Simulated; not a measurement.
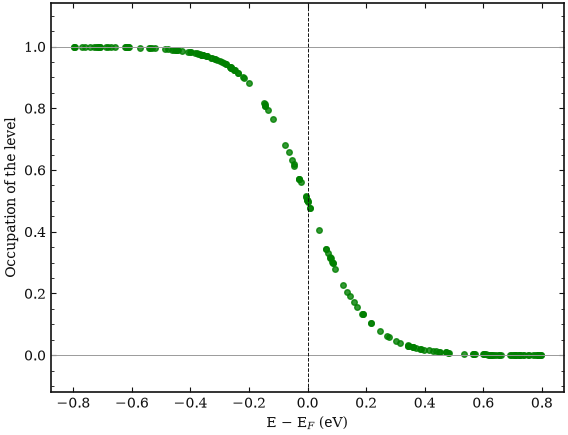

Occupations of the one-electron levels of the k mesh against their energy, from a run on TcRh, space group P-6m2 (No. 187), 2 atoms in the cell, with the program.

**Name the smearing function and its width.**

Fermi-Dirac smearing with a width of 0.1 eV. The occupations stay between 0 and 1 and have long exponential tails; the slope at the Fermi level is 1/(4 × width).

Time and hardware: the run behind this (2 atoms in its input) took 28 s of wall time on one thread of Arm Neoverse V2. The host was shared with other jobs. The program was a development build.
